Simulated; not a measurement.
# Vibrational spectrum of crystalline BaS

BaS in the cubic space group Fm3̄m; a = 6.272 Å. The plot shows phonons computed with LDA by linear response on a 4 × 4 × 4 mesh of wavevectors (a plane-wave cutoff of 420 eV and 8 × 8 × 8 k-points), at the computed lattice constants. Acoustic and optical branches have colours of their own. The density of states is smoothed a little.

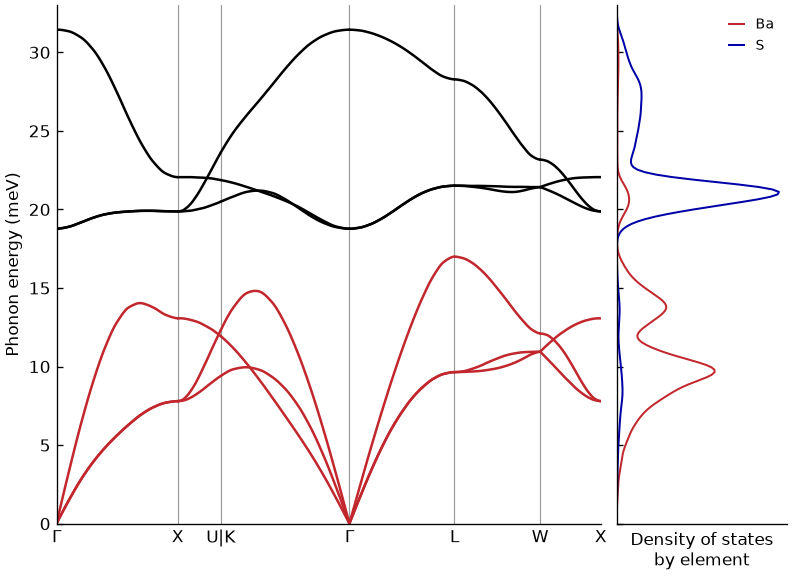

## Read from the plot

1. What do the slopes of the acoustic branches at Γ tell?
2. Which of the acoustic branches coincide along a line from Γ?
3. What is the highest frequency on the path, in meV and in THz?
4. What is the widest gap in the spectrum on these lines?

## Answers

1. The slopes of the acoustic branches next to Γ give speeds of sound towards X of 2.2 km/s for the two transverse waves and 4.9 km/s for the longitudinal one.
2. Along Γ–X, for example, the two lowest branches coincide: they are the transverse acoustic pair, which reaches 7.8 meV at X.
3. 31.4 meV, which is 7.60 THz.
4. It runs from 17.0 to 18.8 meV, with three branches below it.

Close to Γ the long-range electric field of the longitudinal optical vibrations matters: towards X the highest mode starts at 31.4 meV, while without that field no zone-centre mode would lie above 18.8 meV.

Cost of the run (DFPT phonons, LDA, BaS, 2 atoms, k-mesh 8×8×8, cutoff 420 eV, q-mesh 4×4×4): 49 s of wall time on 4 threads of AMD EPYC 9R14 (Zen 4), shared host.
